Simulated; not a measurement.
# Formation energy of Te_H in AlH₃

Te on an H site (Te_H) in AlH₃ (R3̄c), in a supercell of 64 atoms. The total energies were computed with r²SCAN, at geometries from PBEsol. Formation energies are given with chemical potentials of the pure elements. For H that is the H-rich limit. Other conditions shift all charge states alike, by an amount that depends on the compounds of Te too. The solid line is the lowest formation energy, dotted lines continue each charge state, and the slope is the charge.

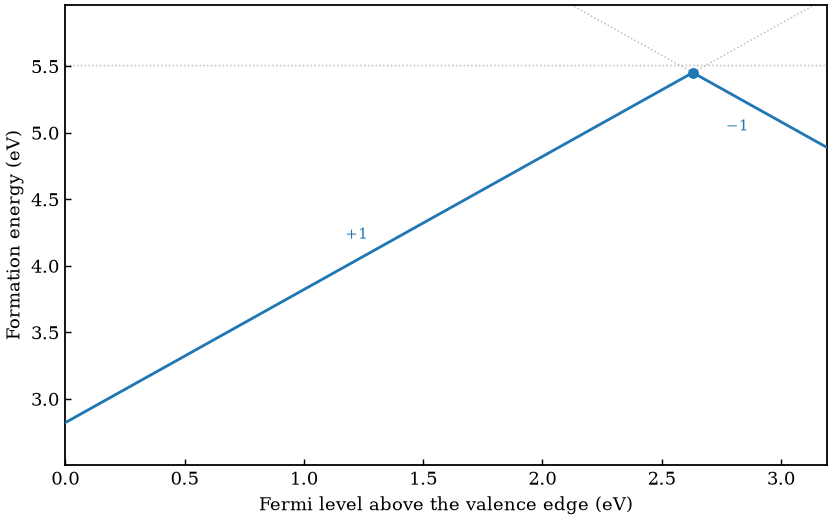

From the valence edge to the conduction edge the lowest charge state goes +1 → −1. The transition level is ε(+1/−1) = 2.63 eV above the valence edge. 0 is never the lowest state: the defect goes from +1 straight to −1, which is called negative-U behaviour.

| charge state | formation energy at the valence edge (eV) | at the conduction edge (eV) |
| --- | --- | --- |
| +1 | 2.82 | 6.01 |
| 0 | 5.51 | 5.51 |
| −1 | 8.08 | 4.89 |

Charge states from +1 to −1 were run. Charged states carry corrections for the periodic images and the potential's zero, of up to 1.00 eV. The gap is 3.19 eV in r²SCAN, as a rule still less than the measured one. The chemical potential of Te is that of the pure element; where a compound with the host's elements holds it more firmly, the true limit is lower, which raises all these energies alike and leaves the levels alone. Whether AlH₃ takes this structure at room conditions isn't tested here.

Measured cost of this study's runs, whether or not they are used above, all on 4 threads of Arm Neoverse V1, shared host:

| run | level | formula | atoms | charge | k-mesh | cutoff | wall time |
| --- | --- | --- | --- | --- | --- | --- | --- |
| SCF | r2SCAN | Al16TeH47 | 64 | -1 | 2×2×2 | 500 eV | 18 s |
| SCF | r2SCAN, spin-polarised | Al16TeH47 | 64 | 0 | 2×2×2 | 500 eV | 68 s |
| SCF | r2SCAN | Al16TeH47 | 64 | +1 | 2×2×2 | 500 eV | 18 s |
| SCF and bands | r2SCAN | AlH3 | 8 | 0 | 4×4×4 | 500 eV | 3.7 s |
| place-levels (post-processing) | r2SCAN | Al16TeH47 | 64 | 0 | – | – | 0.19 s |

Each time is that of one step. Some steps read the files of earlier runs, which need not all be listed here.
